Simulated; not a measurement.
## Computing U for Co in BaCo2As2

Wanted: U for Co in BaCo2As2 without fitting to experiment.

Method: functionals named at each step; plane waves, collinear spin, no spin–orbit coupling.

## Step 1: The starting structure

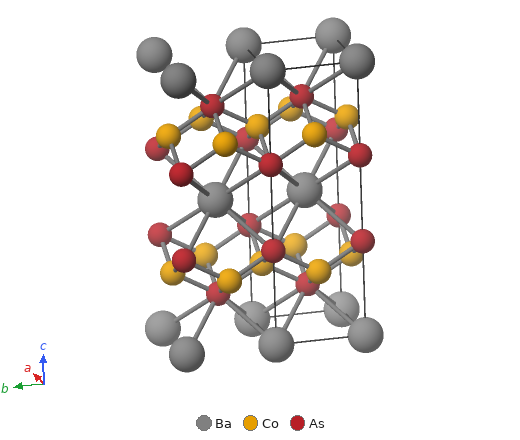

The starting structure, seen from a free direction (barium grey, cobalt orange, arsenic red). 1×2×1 cells are drawn. This picture shows the conventional cell, with its axes. Some periodic images of atoms are drawn too.

The cell comes from a database of computed structures, and need not be the one that the compound takes in experiment.

## Step 2: The reference order

The response depends on the magnetic state, so a state is chosen first.

One start converged, under PBE.

File input.yaml:

```yaml
crystal:
  lattice:
    - [-2.000967843, 2.000967843, 6.195605627]
    - [2.000967843, -2.000967843, 6.195605627]
    - [2.000967843, 2.000967843, -6.195605627]
  atoms:
    - { symbol: Ba, position: [0.0, 0.0, 0.0] }
    - { symbol: Co, position: [0.75, 0.25, 0.5], spin: 2.0 }
    - { symbol: Co, position: [0.25, 0.75, 0.5], spin: 2.0 }
    - { symbol: As, position: [0.65708188, 0.65708188, 0.0] }
    - { symbol: As, position: [0.34291812, 0.34291812, 0.0] }
magnetization:
  spin_polarized: true
kpoints:
  mp_grid: { grid: [14, 14, 14] }
hamiltonian:
  xc: pbe
scf:
  occupations: { method: fermi_dirac, width: 0.09 }
output:
  eigenvalues: true
```

On the command line:

```sh
dft run input.yaml --threads 2 --pin off --max-ram 5120MiB --backend cpu --events-out ev --progress --plain --runs-dir out
```

Numbers of over 12 decimals in the logs are rounded to 6 here.

The log of the run:

```text
basis.fft_grid_basis auto: the FFT boxes are laid along the combinations [[1, 0, 1], [0, 1, 1], [0, 0, 1]] of the cell's own vectors, 4.002, 4.002 and 6.811 Å long. The dense box has 27×27×48 points. Along the cell's own vectors, as sized, it would have 48×48×48, 3.16 times as many. Of the 16 symmetry operations that the crystal satisfies within crystal.symmetry.tolerance (time reversal apart; of a slab, those that k [...]
Engine: dft, aarch64-unknown-linux-gnu
Pseudopotentials: kind: paw
Pseudopotential: Ba, paw, valence charge 10, recommended cutoff 420 eV (normal), Ba.paw
Pseudopotential: Co, paw, valence charge 17, recommended cutoff 420 eV (normal), Co.paw
Pseudopotential: As, paw, valence charge 15, recommended cutoff 420 eV (normal), As.paw
Functional definition: PBE
  parameter kappa = 0.804
  parameter beta = 0.066725
  exchange = pbe_x(kappa = kappa, mu = beta*pi^2/3)
  correlation = pbe_c(beta = beta)
Crystal: 5 atoms, lattice volume = 99.226 Å³
Basis set: ecut = 420 eV, 1953 PW (Γ), FFT grids on a1+a3, a2+a3, a3
Bands: 47, of which v1, the nominal top of the filled ones, is band 37 counted from 1 (36 counted from 0)
Symmetry: 16 space group operations
Space group: I4/mmm (ITA 139), of the structure as read, at distance tolerance 4.6e-5 Å
Magnetic group: BNS 139.531 (UNI 1191), of the structure as read, at distance tolerance 4.6e-5 Å
k-points: 244 of 2744
Non-local potential: Ba, projectors of the file, l = 0: 3, l = 1: 2, l = 2: 2, l = 3: 2
Non-local potential: Co, projectors of the file, l = 0: 3, l = 1: 2, l = 2: 3, l = 3: 1
[...]
SCF 1 converged in 14 iterations: F = -25917.241518 eV  dr2 = 1.21e-8
[...]
SCF converged after 14 iterations
Magnetization: 1.0377 μB (37.5189 up, 36.4811 down)
Absolute magnetization: 1.1339 μB (∫|ρ↑−ρ↓|, with the PAW one-centre terms)
Spin contamination: 0.0472 ħ² per cell (⟨S²⟩ above its minimum at these occupations)
Per-site moments (μB) at R_I (Å): [(0.010195, 1.416765), (0.508905, 0.952287), (0.508905, 0.952287), (6.674701438554589e-5, 0.952287), (6.674701438517297e-5, 0.952287)]
Free energy (F): -25917.241518 eV
Harris-Foulkes:  -25917.241518 eV  (|F-HF|=1.05e-8)
Internal energy: -25917.149499 eV  (E = F + TS)
E sigma→0 (E₀):  -25917.195509 eV
Entropy (-TS):   -0.092019 eV (-18.404 meV/atom)
Fermi energy:    12.776199 eV
--- Per-component energies (eV) ---
  E_band       = -1089.915425
  E_kinetic    = 1288.995386
  E_local      = -13907.516012  (includes V_loc(G=0)·N_el)
  E_nonlocal   = -364.716279
  E_hartree    = 6582.321768
  E_xc         = -646.284961
  E_vxc        = -707.148011  (∫ρ·V_xc dr)
  E_paw        = -11935.155413  (= ΣΔE_a)
  E_vpaw       = -564.188332  (= ΣTr[D̂ρ^β])
  E_aug_tail   = 0.000217  (compensation charges beyond the density's cutoff)
  E_ewald      = -6934.794207
  E_smearing   = -0.092019  (= −TS)
  E_closure    = -0.000000  (closes the sum)
  Σ components = -25917.241518   (vs F -25917.241518, Δ=0.00e0)
--- Band table (eV; the first three rows and the last of 488) ---
  k-point 0 ↑: bands = [... 33 lower, 11.6286, 11.9276, 11.9276, 11.9280, 13.0721, 14.9319, 14.9319, 15.5545, ... 6 higher]
  k-point 1 ↑: bands = [... 33 lower, 11.5819, 11.6942, 11.8582, 12.1349, 13.1020, 14.3839, 15.0216, 15.3635, ... 6 higher]
  k-point 2 ↑: bands = [... 33 lower, 11.5134, 11.5179, 11.6810, 12.2551, 13.1385, 13.7489, 15.0083, 15.2998, ... 6 higher]
  k-point 243 ↓: bands = [... 33 lower, 12.2878, 12.4016, 12.4016, 12.7854, 12.9376, 13.7056, 14.9192, 14.9192, ... 6 higher]
```

The job ended after 2 min (2 threads of Arm Neoverse V1, shared host; peak memory 1.5 GiB; 4 min of CPU time).

In the SCF lines HF is the Harris–Foulkes energy and dr2 the Hartree energy of the density residual, in eV; the loop may stop once dr2 is under the threshold and the program's other checks hold. Hψ counts applications of the Hamiltonian.

Spin moment in the sphere by atom:

| atom | spin moment in the sphere (μB) |
| --- | --- |
| Ba1 | 0.010 |
| Co2 | 0.509 |
| Co3 | 0.509 |
| As4 | 0.000 |
| As5 | 0.000 |

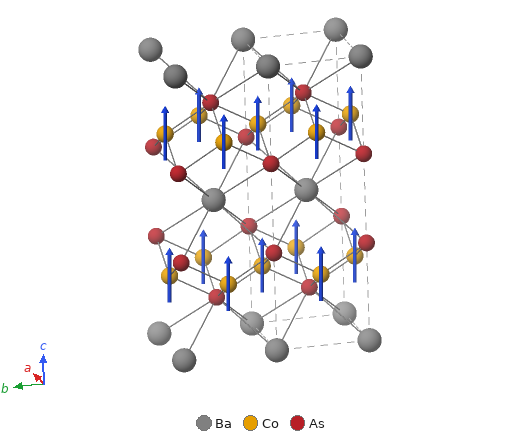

Spin moment in the sphere as arrows, the longest 0.509 μB. Up and down stand for the sign. Arrows give size and sign along the axis of quantisation, drawn up and down the page. 1×2×1 conventional cells are drawn. Some periodic images of atoms are drawn too.

## Step 3: PBE

A run without U, to see what the plain functional makes of this start.

Edit input.yaml of step 2 so:

```diff
@@ -7,4 +7,4 @@
     - { symbol: Ba, position: [0.0, 0.0, 0.0] }
-    - { symbol: Co, position: [0.75, 0.25, 0.5], spin: 2.0 }
-    - { symbol: Co, position: [0.25, 0.75, 0.5], spin: 2.0 }
+    - { symbol: Co, position: [0.75, 0.25, 0.5], spin: 0.6 }
+    - { symbol: Co, position: [0.25, 0.75, 0.5], spin: 0.6 }
     - { symbol: As, position: [0.65708188, 0.65708188, 0.0] }
@@ -18,3 +18,3 @@
 scf:
-  occupations: { method: fermi_dirac, width: 0.09 }
+  occupations: { method: fermi_dirac, width: 0.1 }
 output:
```

The log of the run:

```text
[...]
Crystal: 5 atoms, lattice volume = 99.226 Å³
Basis set: ecut = 420 eV, 1953 PW (Γ), FFT grids on a1+a3, a2+a3, a3
Bands: 46, of which v1, the nominal top of the filled ones, is band 37 counted from 1 (36 counted from 0)
Symmetry: 16 space group operations
[...]
k-points: 244 of 2744
[...]
Starting moments: Σ|m| = 1.2 μB on 2 of 5 sites
[...]
SCF iter   1: F=—  HF=-25915.738468 eV  |F-HF|=—  |Δ(HF+E_count)|=         —  Δρ=3.96e-2 (↑3.96e-2 ↓2.34e-2)  dr2=6.71e0  dr2_m=2.59e-1  M=0.576 μB ∫|m|=0.676 μB  β_m=0.30  ethr=3.10e-3  ⟨swp⟩=9.2  Hψ=108741  notcnv=0  defer=120
[...]
SCF iter  14: F=-25917.252456 eV  HF=-25917.252456 eV  |F-HF|=2.92e-9  |Δ(HF+E_count)|=   1.00e-9  Δρ=9.26e-7 (↑9.26e-7 ↓9.16e-7)  dr2=3.03e-9  dr2_m=5.32e-13  M=1.011 μB ∫|m|=1.104 μB  ethr=9.73e-12  ⟨swp⟩=9.8  Hψ=90505  notcnv=0
SCF 1 converged in 14 iterations: F = -25917.252456 eV  dr2 = 3.03e-9
[...]
the search or the solves at the SCF's close seem to have found levels that the self-consistency loop had missed (the run counts 3). By its estimate they hold under 1e-12 electrons; where the run keeps them, the occupations were computed again with them
SCF converged after 14 iterations
Magnetization: 1.0107 μB (37.5054 up, 36.4946 down)
Absolute magnetization: 1.1045 μB (∫|ρ↑−ρ↓|, with the PAW one-centre terms)
[...]
Per-site moments (μB) at R_I (Å): [(0.00959818, 1.416765), (0.496261, 0.952287), (0.496261, 0.952287), (0.00013928, 0.952287), (0.00013928, 0.952287)]
Free energy (F): -25917.252456 eV
[...]
Internal energy: -25917.135817 eV  (E = F + TS)
E sigma→0 (E₀):  -25917.194137 eV
Entropy (-TS):   -0.116640 eV (-23.328 meV/atom)
Fermi energy:    12.774136 eV
[...]
--- Band table (eV; the first three rows and the last of 488) ---
  k-point 0 ↑: bands = [... 33 lower, 11.6313, 11.9298, 11.9298, 11.9388, 13.0748, 14.9334, 14.9334, 15.5551, ... 5 higher]
  k-point 1 ↑: bands = [... 33 lower, 11.5846, 11.7001, 11.8603, 12.1419, 13.1045, 14.3857, 15.0232, 15.3643, ... 5 higher]
  k-point 2 ↑: bands = [... 33 lower, 11.5185, 11.5210, 11.6831, 12.2624, 13.1408, 13.7512, 15.0092, 15.3016, ... 5 higher]
  k-point 243 ↓: bands = [... 33 lower, 12.2871, 12.3956, 12.3956, 12.7795, 12.9237, 13.7026, 14.9155, 14.9155, ... 5 higher]
```

Elapsed: 2.1 min, on 2 threads; peak memory 1.5 GiB; 4.1 min of CPU time.

This step gave:

* magnetization: 1.011 μB
* final state: ferromagnetic
* largest moment: 0.496 μB

## Step 4: PBE, one cell

The cheapest recipe shifts the site in the one cell.

Edit input.yaml of step 3 so:

```diff
@@ -14,5 +14,6 @@
 kpoints:
-  mp_grid: { grid: [14, 14, 14] }
+  mp_grid: { grid: [10, 10, 10] }
 hamiltonian:
   xc: pbe
+  hubbard: { sites: [{ species: Co, l: d, u_eff: linear-response }] }
 scf:
```

The log of the run:

```text
[...]
Ba: projections on atomic orbitals take those of the free atom [Kr 4d10] 5s2 5p6 6s2, of charge +0.00 (hamiltonian.pseudopotentials.projection_atoms); the dataset's partial waves leave at most 9.7e-6 of an orbital's norm unspanned inside its sphere
Co: projections on atomic orbitals take those of the free atom [Ne] 3s2 3p6 3d7 4s2, of charge +0.00 (hamiltonian.pseudopotentials.projection_atoms); the dataset's partial waves leave at most 1.4e-6 of an orbital's norm unspanned inside its sphere
As: projections on atomic orbitals take those of the free atom [Ar] 3d10 4s2 4p3, of charge +0.00 (hamiltonian.pseudopotentials.projection_atoms); the dataset's partial waves leave at most 1.7e-6 of an orbital's norm unspanned inside its sphere
[...]
davidson cushion auto → off  (block headroom 8 ≥ Hubbard manifold empty extent 3; pin scf.eigensolver.cushion to override)
LR-U cycle 1: input U_eff = [0.000, 0.000] eV
Crystal: 5 atoms, lattice volume = 99.226 Å³
Basis set: ecut = 420 eV, 1953 PW (Γ), FFT grids on a1+a3, a2+a3, a3
Bands: 46, of which v1, the nominal top of the filled ones, is band 37 counted from 1 (36 counted from 0)
Symmetry: 16 space group operations
[...]
k-points: 102 of 1000
[...]
Starting moments: Σ|m| = 1.2 μB on 2 of 5 sites
[...]
iter 1 solved again at ethr=2.38e-2 eV; its pass at ethr=1.00e-1 eV (dr2=1.76e1 eV) is discarded
[...]
SCF iter  11: F=—  HF=-25917.249521 eV  |F-HF|=—  |Δ(HF+E_count)|=   9.49e-4  Δρ=5.70e-4 (↑4.34e-4 ↓5.70e-4)  dr2=2.26e-5  dr2_m=2.26e-4  M=0.922 μB ∫|m|=0.998 μB  β_m=0.30  ethr=9.68e-8  ⟨swp⟩=4.0  Hψ=23536  notcnv=0  defer=4
[...]
spin-set hold released at iteration 11 (site moments contracting): the magnetisation degrees of freedom join the quasi-Newton model from the next iteration; the mixer history was flushed
SCF iter  12: F=—  HF=-25917.250378 eV  |F-HF|=—  |Δ(HF+E_count)|=   8.57e-4  Δρ=7.86e-4 (↑6.79e-4 ↓7.86e-4)  dr2=1.73e-5  dr2_m=4.84e-4  M=0.931 μB ∫|m|=1.008 μB  β_m=0.55  ethr=3.06e-8  ⟨swp⟩=4.3  Hψ=25035  notcnv=0  defer=2
[...]
SCF iter  25: F=-25917.252354 eV  HF=-25917.252354 eV  |F-HF|=3.64e-12  |Δ(HF+E_count)|=  7.28e-12  Δρ=3.81e-8 (↑1.76e-8 ↓3.81e-8)  dr2=1.89e-12  dr2_m=1.80e-13  M=1.005 μB ∫|m|=1.099 μB  ethr=1.57e-12 (applied; sched 1.00e-12)  ⟨swp⟩=2.0  Hψ=17309  notcnv=0
SCF 1 converged in 25 iterations: F = -25917.252354 eV  dr2 = 1.89e-12
[...]
Symmetry: 8 space group operations
k-points: 102 of 1000 (time reversal used)
[...]
Starting moments: Σ|m| = 1.2 μB on 2 of 5 sites; this step starts from the density that it was given
[...]
eigensolver tolerance schedule calibrated: the retry pair's looser diagonalisation under-reported the residual by θ = 0.55 (0.25/decade); ethr = c·dr2/N_el runs at the constant in force after the calibration composes with the one it found (an armed cap, an earlier calibration), c = 1.6e-2
[...]
SCF 2 converged in 17 iterations: F = -25917.152005 eV  dr2 = 3.29e-13
LR-U cycle 1: largest |computed − input| of the U and V asked for = 6.8138 eV
LR-U result after 1 cycle(s), on one cell, whose images are shifted too, at d_alpha = 0.0125 eV:
  orbit [1, 2]: n₀ = 8.0286, χ₀ = -0.9025 eV⁻¹, χ = -0.1257 eV⁻¹, U = 6.814 eV (written back: yes)
Signs of the perturbation — each orbit's converged response is one sign's alone; on orbit [1, 2], the minus sign is not solved: the plus sign's trace and free energy read its response alike
[...]
SCF 3 converged in 40 iterations: F = -25908.580274 eV  dr2 = 7.44e-10
[...]
Symmetry: 4 space group operations
k-points: 282 of 1000
[...]
SCF 4 converged in 2 iterations: F = -25908.580274 eV  dr2 = 1.44e-8
[...]
SCF 5 converged in 7 iterations: F = -25909.949944 eV  dr2 = 2.24e-8
[...]
SCF 6 converged in 2 iterations: F = -25909.949944 eV  dr2 = 8.22e-9
[...]
Symmetry: 2 space group operations
k-points: 282 of 1000 (time reversal used)
[...]
SCF 7 converged in 2 iterations: F = -25909.949944 eV  dr2 = 6.28e-8
SCF converged after 2 iterations
Magnetization: 3.5875 μB (38.7937 up, 35.2063 down)
Absolute magnetization: 4.0177 μB (∫|ρ↑−ρ↓|, with the PAW one-centre terms)
[...]
Per-site moments (μB) at R_I (Å): [(0.00799629, 1.416765), (1.766861, 0.952287), (1.766861, 0.952287), (-0.058776, 0.952287), (-0.058776, 0.952287)]
Free energy (F): -25909.949944 eV
[...]
Internal energy: -25909.880661 eV  (E = F + TS)
E sigma→0 (E₀):  -25909.915302 eV
Entropy (-TS):   -0.069283 eV (-13.857 meV/atom)
Fermi energy:    12.612502 eV
[...]
--- Band table (eV; the first three rows and the last of 204) ---
  k-point 0 ↑: bands = [... 33 lower, 8.4272, 9.5653, 10.2238, 10.2238, 13.2364, 14.0961, 14.0961, 14.8065, ... 5 higher]
  k-point 1 ↑: bands = [... 33 lower, 8.3403, 9.6099, 10.0555, 10.1153, 12.9164, 13.2228, 14.4982, 14.5890, ... 5 higher]
  k-point 2 ↑: bands = [... 33 lower, 8.1574, 9.5232, 9.7837, 9.8379, 12.3006, 12.3833, 14.0989, 15.5528, ... 5 higher]
  k-point 101 ↓: bands = [... 33 lower, 12.0325, 12.7755, 12.7755, 13.1645, 15.0332, 15.1518, 16.8590, 16.9304, ... 5 higher]
Occupation matrices written to <dir>
```

Run time: 15 min. Hardware: 2 threads; peak memory 2.7 GiB; 29 min of CPU time.

Bare and screened response, and U:

| site | electrons | χ₀ (1/eV) | χ (1/eV) | U (eV) |
| --- | --- | --- | --- | --- |
| Co2 and 1 alike | 8.029 | -0.9025 | -0.1257 | 6.81 |

For Co2 the on-site elements alone give 1/χ₀ − 1/χ = 6.85 eV, the inverses of the full matrices 6.67 eV, and the program reports 6.81 eV, after an interpolation towards a dense mesh that it makes on unshifted meshes and on single cells of several shells. The state, moments and gap printed next belong to the closing SCF at this U.

This step gave:

- magnetization: 3.587 μB
- final state: ferromagnetic
- largest moment: 1.767 μB

U on Co is 6.81 eV. All images of the site are shifted together here, so the value is not converged.

The run warns that the state on which the response was measured is in doubt.

(Continued in part 2 of 2.)

[Logs and program files are shortened in this print: banners, set-up blocks, solver, clock and traceback lines can be left out without a mark of their own.]

[Logs are printed without paths, hosts, clocks, repeated set-up lines and the standing remarks that a program may print on its own settings, such as how far it seeks lower states.]

[Hosts, paths, dates, database ids (printed as entryN), source tags and the programs' standing remarks are cut or masked in the printed files.]

[Where a cell is said to come from a database of computed structures, the database is the Materials Project.]
